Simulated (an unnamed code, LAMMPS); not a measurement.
# Liquid K2CO3 at 1100 K (96 atoms): from LDA to hybrid functionals

Wanted: a ladder of functionals for liquid K2CO3 at 1100 K (96 atoms) at one geometry.

Calculated with the unnamed code; Kohn-Sham DFT, PBE, PAW (set soft_2), plane waves.

**1. The structure**

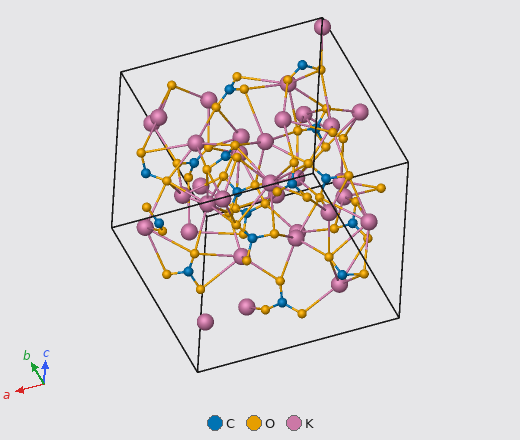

The cell as given, from a free direction (carbon blue, oxygen orange, potassium pink). Bonds to atoms that aren't drawn are left out.

The cell holds 96 atoms: 16 C, 48 O and 32 K. Cell: a = 12.395 Å, b = 12.395 Å, c = 12.395 Å, α = 90.0°, β = 90.0°, γ = 90.0°. 32 K+, 16 CO3 2- placed at random, at 1.93 g/cm³; overlaps pushed apart, then 10 ps at 1500 K with harmonic planar carbonate ions with charges +1 on C and -1 on O; Joung-Cheatham ions (J. Phys. Chem. B 112, 9020 (2008)); charges of ions scaled by 0.8. Snapshot after 20 ps at 1100 K and fixed volume.

Limits known from the start: The starting topology of bonds comes from the classical model, and needn't be the one that DFT or experiment would give. Sampling is at Γ alone, for a cell whose shortest periodic width is 12 Å.

**2. Making the structure**

A classical potential supplies the starting structure, since it reaches far longer times than DFT.

This step: classical MD, harmonic planar carbonate ions with charges +1 on C and -1 on O; Joung-Cheatham ions (J. Phys. Chem. B 112, 9020 (2008)); charges of ions scaled by 0.8 (LAMMPS 22 Jul 2025 - Update 4).

Input file in.lmp:

```
# liquid K2CO3
units real
atom_style full
boundary p p p
bond_style harmonic
angle_style harmonic
dihedral_style opls
improper_style harmonic
special_bonds lj 0 0 0.5 coul 0 0 0.75
read_data data.lmp
neigh_modify delay 0 every 1 check yes one 4000
comm_modify cutoff 12.0
timestep 0.5
thermo_style custom step time temp pe press density
thermo_modify norm yes
# push overlapping molecules apart
pair_style soft 2.6
pair_coeff * * 0.0
variable a equal ramp(1,60)
fix ad all adapt 1 pair soft a * * v_a
velocity all create 1500 655522 mom yes dist gaussian
fix lim all nve/limit 0.03
fix lan all langevin 1500 1500 50 655523 zero yes
thermo 1000
run 3000 post no
unfix ad
pair_style lj/cut/coul/long 9.0
pair_modify mix arithmetic tail yes
pair_coeff 1 1 0.0860 3.4000   # C
pair_coeff 2 2 0.1553 3.1660   # O
pair_coeff 3 3 0.4297 2.8384   # K
kspace_style pppm 1.0e-4
thermo 100
minimize 1e-5 1e-3 300 3000
# [... 15 lines left out ...]
compute msd all msd com yes
thermo 5000
fix md all nvt temp 1100 1100 100
run 20000 post no
print "== T1100: mean square displacement over the hold $(c_msd[4]:%.2f) A^2"
unfix md
uncompute msd
write_dump all custom T1100.dump id type xs ys zs modify sort id
```

The run is started by

```
$ lmp -in in.lmp -log none -nocite
```

Numbers of over 12 decimals in the logs are rounded to 6 here.

The log of the run:

```text
LAMMPS (22 Jul 2025 - Update 4)
Reading data file ...
  orthogonal box = (0 0 0) to (12.39543 12.39543 12.39543)
  96 atoms
  orthogonal box = (0 0 0) to (12.39543 12.39543 12.39543)
  48 bonds
  48 angles
  16 impropers
   Step          Time           Temp          PotEng         Press         Density
         0   0              1500           0.007995009    10403.849      1.9279988
      1000   500            1474.9362      2.3044585      15801.547      1.9279988
      2000   1000           1357.6626      2.3944881      16651.02       1.9279988
      3000   1500           1451.9648      2.555485       25352.417      1.9279988
PPPM initialization ...
  G vector (1/distance) = 0.3039569
  grid = 8 8 8
  estimated relative force accuracy = 7.6167854e-05
   Step          Time           Temp          PotEng         Press         Density
[... 14 lines left out ...]
   Step          Time           Temp          PotEng         Press         Density
      2000   1000           1648.2393     -47.144139      10065.394      1.9279988
      2500   1500           1503.0779     -46.284991      17729.186      1.9279988
[... 4 lines left out ...]
   Step          Time           Temp          PotEng         Press         Density
[... 4 lines left out ...]
   Step          Time           Temp          PotEng         Press         Density
[... 2 lines left out ...]
     25000   24000          1191.1303     -48.002579     -6337.6168      1.9279988
     30000   29000          1155.5182     -48.142823      424.4576       1.9279988
     35000   34000          1124.047      -47.723646      1817.286       1.9279988
     37000   36000          1177.1578     -47.946737     -4396.3411      1.9279988
== T1100: mean square displacement over the hold 12.90 A^2
```

The input also reads data.lmp (atoms, bonds and types; not printed here).

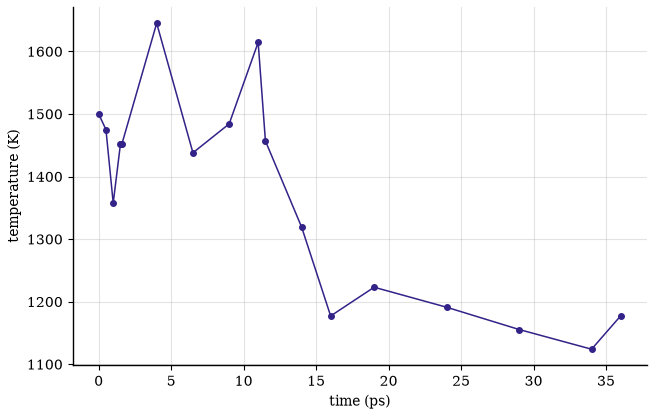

Temperature against time.

**3. Plane-wave single point**

This run is the reference for what follows, at a cutoff of 420 eV.

Input file input.yaml:

```yaml
crystal:
  lattice:
    - [12.39543, 0.0, 0.0]
    - [0.0, 12.39543, 0.0]
    - [0.0, 0.0, 12.39543]
  atoms:
    - { symbol: C, position: [0.17879, 0.8411, 0.14311] }
    - { symbol: O, position: [0.15141, 0.89133, 0.22278] }
    - { symbol: O, position: [0.23005, 0.88646, 0.06712] }
    - { symbol: O, position: [0.14131, 0.75285, 0.12522] }
    - { symbol: C, position: [0.71419, 0.18077, 0.75498] }
    - { symbol: O, position: [0.78119, 0.16004, 0.8273] }
    - { symbol: O, position: [0.74221, 0.14222, 0.66556] }
    - { symbol: O, position: [0.61564, 0.19524, 0.76776] }
    - { symbol: C, position: [0.59086, 0.55137, 0.50294] }
    - { symbol: O, position: [0.64563, 0.5107, 0.42535] }
    - { symbol: O, position: [0.49796, 0.56286, 0.50264] }
    - { symbol: O, position: [0.63798, 0.60716, 0.56967] }
    - { symbol: C, position: [0.51939, 0.15608, 0.13513] }
    - { symbol: O, position: [0.43875, 0.10917, 0.07935] }
    - { symbol: O, position: [0.61685, 0.12468, 0.1524] }
    - { symbol: O, position: [0.49434, 0.24468, 0.18254] }
    - { symbol: C, position: [0.16542, 0.28205, 0.07196] }
    - { symbol: O, position: [0.20556, 0.34908, 0.13863] }
    - { symbol: O, position: [0.08558, 0.21867, 0.10961] }
    - { symbol: O, position: [0.20781, 0.26771, 0.97547] }
    - { symbol: C, position: [0.80784, 0.90326, 0.05174] }
    - { symbol: O, position: [0.79262, 0.88794, 0.94669] }
    - { symbol: O, position: [0.83215, 0.81189, 0.09455] }
    - { symbol: O, position: [0.83547, 0.9873, 0.08597] }
    - { symbol: C, position: [0.0964, 0.98015, 0.74757] }
    - { symbol: O, position: [0.16594, 0.97923, 0.67673] }
    - { symbol: O, position: [0.04271, 0.89365, 0.7785] }
    - { symbol: O, position: [0.10361, 0.05478, 0.81848] }
    - { symbol: C, position: [0.15727, 0.2199, 0.45866] }
    - { symbol: O, position: [0.25885, 0.19935, 0.4788] }
    - { symbol: O, position: [0.10047, 0.17055, 0.38779] }
    - { symbol: O, position: [0.11271, 0.29422, 0.51291] }
    - { symbol: C, position: [0.15131, 0.54271, 0.44355] }
    - { symbol: O, position: [0.03647, 0.54643, 0.41855] }
    - { symbol: O, position: [0.21291, 0.4693, 0.41154] }
    - { symbol: O, position: [0.20401, 0.6295, 0.47864] }
    - { symbol: C, position: [0.84526, 0.48399, 0.14396] }
    - { symbol: O, position: [0.82645, 0.38476, 0.11493] }
    - { symbol: O, position: [0.94255, 0.50693, 0.13837] }
    - { symbol: O, position: [0.78698, 0.55286, 0.1749] }
    - { symbol: C, position: [0.21573, 0.54632, 0.78508] }
    - { symbol: O, position: [0.14769, 0.59001, 0.84876] }
    - { symbol: O, position: [0.2072, 0.44825, 0.75354] }
    - { symbol: O, position: [0.28305, 0.59693, 0.74606] }
    - { symbol: C, position: [0.49174, 0.90658, 0.79722] }
    - { symbol: O, position: [0.40463, 0.93343, 0.74391] }
    - { symbol: O, position: [0.46985, 0.88056, 0.89592] }
    - { symbol: O, position: [0.57281, 0.86674, 0.74855] }
    - { symbol: C, position: [0.48342, 0.92247, 0.3518] }
    - { symbol: O, position: [0.4108, 0.9549, 0.28764] }
    - { symbol: O, position: [0.58368, 0.9018, 0.31964] }
    - { symbol: O, position: [0.45689, 0.88485, 0.44608] }
    - { symbol: C, position: [0.828, 0.52862, 0.79483] }
    - { symbol: O, position: [0.89406, 0.44035, 0.80542] }
    - { symbol: O, position: [0.75677, 0.5365, 0.86122] }
    - { symbol: O, position: [0.87961, 0.5981, 0.74445] }
    - { symbol: C, position: [0.47715, 0.60099, 0.12034] }
    - { symbol: O, position: [0.5184, 0.69324, 0.13496] }
    - { symbol: O, position: [0.38889, 0.55604, 0.15969] }
    - { symbol: O, position: [0.5231, 0.55021, 0.0393] }
    - { symbol: C, position: [0.9175, 0.84504, 0.46505] }
    - { symbol: O, position: [0.90066, 0.9423, 0.49994] }
    - { symbol: O, position: [0.00993, 0.79736, 0.45387] }
    - { symbol: O, position: [0.83014, 0.80099, 0.42579] }
    - { symbol: K, position: [0.96252, 0.72338, 0.24682] }
    - { symbol: K, position: [0.9333, 0.22191, 0.96706] }
    - { symbol: K, position: [0.61694, 0.40927, 0.23007] }
    - { symbol: K, position: [0.96969, 0.70315, 0.93574] }
    - { symbol: K, position: [0.24433, 0.80933, 0.83823] }
    - { symbol: K, position: [0.5559, 0.6181, 0.78234] }
    - { symbol: K, position: [0.31033, 0.04771, 0.94074] }
    - { symbol: K, position: [0.07055, 0.68905, 0.61721] }
    - { symbol: K, position: [0.01991, 0.95318, 0.98995] }
    - { symbol: K, position: [0.69334, 0.69539, 0.99564] }
    - { symbol: K, position: [0.49561, 0.90122, 0.09905] }
    - { symbol: K, position: [0.74818, 0.04812, 0.2876] }
    - { symbol: K, position: [0.25899, 0.10939, 0.20531] }
    - { symbol: K, position: [0.33281, 0.74923, 0.28634] }
    [... 12 atom lines left out ...]
    - { symbol: K, position: [0.9554, 0.26895, 0.63711] }
    - { symbol: K, position: [0.82924, 0.92928, 0.71507] }
    - { symbol: K, position: [0.65917, 0.87566, 0.5395] }
    - { symbol: K, position: [0.0117, 0.35615, 0.29017] }
    - { symbol: K, position: [0.66916, 0.69338, 0.32308] }
    - { symbol: K, position: [0.36276, 0.37883, 0.2874] }
kpoints:
  mp_grid: { grid: [1, 1, 1] }
hamiltonian:
  xc: pbe
scf:
  occupations: { method: fixed }
output:
  forces: true
  stress: true
  populations: true
  dos:
    method: { smearing: { sigma: 0.08 } }
    de: 0.1
    projected: { site_lists: { C: [C], K: [K], O: [O] } }
  eigenvalues: true
  write_density: true
  write_potential: true
  volumetric_format: npy
```

The run is started by

```
$ dft run input.yaml --threads 6 --pin off --max-ram 102400MiB --backend cuda --events-out ev --progress --plain --runs-dir out
```

The log of the run:

```text
Engine: dft, x86_64-unknown-linux-gnu
Pseudopotentials: kind: paw
Pseudopotential: C, paw, valence charge 4, recommended cutoff 420 eV (normal), C.paw
Pseudopotential: O, paw, valence charge 6, recommended cutoff 420 eV (normal), O.paw
Pseudopotential: K, paw, valence charge 9, recommended cutoff 420 eV (normal), K.paw
[... 5 lines on functional and potentials left out ...]
device memory: the entry about to start is reckoned to put 5.0 GiB on a device that reports 78.6 GiB free
GPU FFT provider: cuFFT
GPU libraries: cuBLAS 13.8.2, cuFFT 12.4.0, cuSOLVER 12.3.4
Crystal: 96 atoms, lattice volume = 1904.517 Å³
Basis set: ecut = 420 eV, 37385 PW (Γ), exchange–correlation on 180×180×180 points (8 copies of the dense FFT grid, shifted against one another)
Bands: 416, of which v1, the nominal top of the filled ones, is band 320 counted from 1 (319 counted from 0)
Symmetry: 1 space group operations
Space group: P1 (ITA 1), of the structure as read, at distance tolerance 1.2e-4 Å
k-points: 1
[... 7 lines on functional and potentials left out ...]
Initial density: superposition of atomic densities (neutral atoms: chi_scale 0, normalization atom), corrected by the library's trained network
Initial wavefunctions: pseudopotential atomic-orbital guess
GPU buffer pool allocated for 729000 grid points (all kernels)
GPU transforms: local potential and band sums: pruned to the plane-wave sphere, on 81×81×81
Functional: x = pbe(κ = 0.804, μ = 0.219515), c = pbe(β = 0.066725)
SCF iter   1: F=—  HF=-80489.583578 eV  |F-HF|=—  |Δ(HF+E_count)|=         —  Δρ=2.53e-3  dr2=2.10e-1  ethr=1.77e-3  ⟨swp⟩=5.0  Hψ=1472  notcnv=0  defer=94
preconditioner: auto → Resta (q_TF=auto, 2.275 Å⁻¹)  ε∞=2.8  [insulator: Δε(μ)=1.606 eV  Ē_g=15.097 eV  n_scr=388 (ndim 8)  ℏωp=20.3 eV  f_vac=0.237  ε∞_Penn≈2.8]
SCF iter   2: F=—  HF=-80489.567954 eV  |F-HF|=—  |Δ(HF+E_count)|=   1.56e-2  Δρ=1.35e-3  dr2=4.67e-2  ethr=3.28e-5  ⟨swp⟩=2.0  Hψ=761  notcnv=0  defer=94
SCF iter   3: F=—  HF=-80489.575173 eV  |F-HF|=—  |Δ(HF+E_count)|=   7.22e-3  Δρ=6.07e-4  dr2=1.72e-2  ethr=7.30e-6  ⟨swp⟩=3.0  Hψ=608  notcnv=0  defer=94
SCF iter   4: F=—  HF=-80489.577822 eV  |F-HF|=—  |Δ(HF+E_count)|=   2.65e-3  Δρ=3.21e-4  dr2=2.73e-3  ethr=2.69e-6  ⟨swp⟩=3.0  Hψ=606  notcnv=0  defer=94
SCF iter   5: F=—  HF=-80489.577370 eV  |F-HF|=—  |Δ(HF+E_count)|=   4.52e-4  Δρ=1.67e-4  dr2=5.01e-4  ethr=4.26e-7  ⟨swp⟩=2.0  Hψ=763  notcnv=0  defer=94
SCF iter   6: F=—  HF=-80489.577528 eV  |F-HF|=—  |Δ(HF+E_count)|=   1.58e-4  Δρ=6.33e-5  dr2=7.54e-5  ethr=7.83e-8  ⟨swp⟩=3.0  Hψ=695  notcnv=0  defer=94
SCF iter   7: F=—  HF=-80489.581684 eV  |F-HF|=—  |Δ(HF+E_count)|=   4.16e-3  Δρ=2.73e-5  dr2=1.39e-5  ethr=1.18e-8  ⟨swp⟩=3.0  Hψ=692  notcnv=0  defer=94
SCF iter   8: F=—  HF=-80489.581687 eV  |F-HF|=—  |Δ(HF+E_count)|=   2.51e-6  Δρ=1.01e-5  dr2=2.34e-6  ethr=2.18e-9  ⟨swp⟩=3.0  Hψ=695  notcnv=0  defer=94
SCF iter   9: F=—  HF=-80489.581688 eV  |F-HF|=—  |Δ(HF+E_count)|=   1.67e-6  Δρ=3.41e-6  dr2=3.14e-7  ethr=3.65e-10  ⟨swp⟩=2.0  Hψ=604  notcnv=0  defer=94
SCF iter  10: F=-80489.581689 eV  HF=-80489.581689 eV  |F-HF|=2.70e-8  |Δ(HF+E_count)|=   2.88e-7  Δρ=2.17e-6  dr2=8.70e-8  ethr=1.56e-11  ⟨swp⟩=22.0  Hψ=4143  notcnv=0
SCF 1 converged in 10 iterations: F = -80489.581689 eV  dr2 = 8.70e-8
  greatest PAW one-centre occupation: 0.988 electrons in one spin orbital (limit 2), on the K atom at site 80 (counted from 0), in its partial waves of l = 0
WARN: The input density's exchange-correlation potential varies sharply where the density is thin. Do not read a vacuum level from v_tot or v_xc, or from such a field of the output density. On a cell that repeats whose density bears no net charge and no dipole along the vacuum's axis use v_es (v_loc + v_h of the components); [...]
SCF converged after 10 iterations
Free energy (F): -80489.581689 eV
Harris-Foulkes:  -80489.581689 eV  (|F-HF|=2.70e-8)
Internal energy: -80489.581689 eV  (E = F + TS)
E sigma→0 (E₀):  -80489.581689 eV
Fermi energy:    3.856551 eV
--- Per-component energies (eV) ---
  E_band       = -5472.019091
  E_kinetic    = 18076.165724
  E_local      = -54113.055890  (includes V_loc(G=0)·N_el)
  E_nonlocal   = 3162.289758
  E_hartree    = 20465.055090
  E_xc         = -8647.039093
  E_vxc        = -10759.679277  (∫ρ·V_xc dr)
  E_paw        = -34213.939587  (= ΣΔE_a)
  E_vpaw       = -2767.962840  (= ΣTr[D̂ρ^β])
  E_aug_tail   = 0.119104  (compensation charges beyond the density's cutoff)
  E_ewald      = -25219.176795
  E_smearing   = -0.000000  (= −TS)
  E_closure    = 0.000000  (closes the sum)
  Σ components = -80489.581689   (vs F -80489.581689, Δ=0.00e0)
--- Forces (eV/Å), atoms counted from 1 ---
  atom   1  C      0.41710976     2.15547741    -3.19133241
  atom   2  O     -1.21207265     3.57018997     5.83018166
  atom   3  O      2.34359645     2.01885008    -2.24745372
  atom   4  O     -2.31725097    -7.29258526    -0.78549846
  atom   5  C     -0.24824494    -3.68674630    -1.55015805
  atom   6  O      2.40819665     1.37060758     4.84269663
  atom   7  O      1.52070331    -0.22229091    -5.26954235
  atom   8  O     -3.90071045     2.49897311     1.82845227
  atom   9  C      6.42393257     0.31079570    -2.36014577
  atom  10  O      0.99888505    -2.17240506    -1.73230878
  atom  11  O    -12.38338409    -0.87698796    -1.02085848
  atom  12  O      4.64484263     2.98208313     5.31029025
  atom  13  C     -1.94467652     1.13350156     1.01776025
  atom  14  O      2.64146243    -0.17331484     0.28518878
[...]
atom  95  K      0.01013459     0.15510346    -0.45469163
  atom  96  K     -0.29678313    -0.02265405    -0.12203428
  max |Σ_I F_I| component: 1.70e-4 eV/Å
--- Stress (GPa, compression-positive) ---
        3.483818       0.423421      -1.016433
        0.423421       3.929017       1.131651
       -1.016434       1.131652       2.880616
  P = ⅓ Tr σ = 3.4312 GPa (34.312 kbar)
--- Band table (eV) ---
  k-point 0: bands = ["-28.1485", "-28.1124", "-27.7020", "-27.5287", [... 400 levels ...], "9.9583", "9.9860", "10.0014", "10.0365", "10.0760", "10.0804", "10.0981", "10.1147", "10.1597", "10.1783", "10.1850", "10.2476"]
--- Löwdin populations: 96 sites ---
  site symbol       q [e]
     0      C      3.3376
     1      O      6.6509
     2      O      6.6922
[...]
95      K      8.1613
  spilling = 0.008449 (of n_electrons = 640.000000)
```

Run time: 3.1 s. Hardware: 1 × NVIDIA H100 80GB HBM3 with 6 threads of AMD EPYC 7R13 (Zen 3), shared host; peak memory 1.3 GiB.

Reading the cycles: dr2 is the Hartree energy of the density residual (eV), the measure of convergence; HF is the Harris–Foulkes estimate of the energy, which meets the free energy F at convergence.

That memory is the host's; the program planned up to 5 GiB on the GPU.

The program notes that the exchange-correlation potential is rough where the density is thin.

Numbers from this run:

```yaml
free_energy: -80489.5817 eV
free_energy_per_atom: -838.4331 eV/atom
scf_cycles: 10
pressure: 3.431 GPa
r_m_s_force_component: 2.28 eV/Å
longest_force: 13.71 eV/Å
fermi_energy: 3.857 eV
spacing_of_highest_filled_and_lowest_empty_level: 1.312 eV
spilling_of_the_projection: 0.008449
```

The r.m.s. force component of 2.3 eV/Å and the pressure of 3.4 GPa set the scale for the differences below.

(Part 1 of 4 ends here.)

[Logs are printed without paths, hosts, clocks, repeated set-up lines and the standing remarks that a program may print on its own settings, such as how far it seeks lower states.]

[Hosts, paths, dates, database ids (printed as entryN), source tags and the programs' standing remarks are cut or masked in the printed files.]
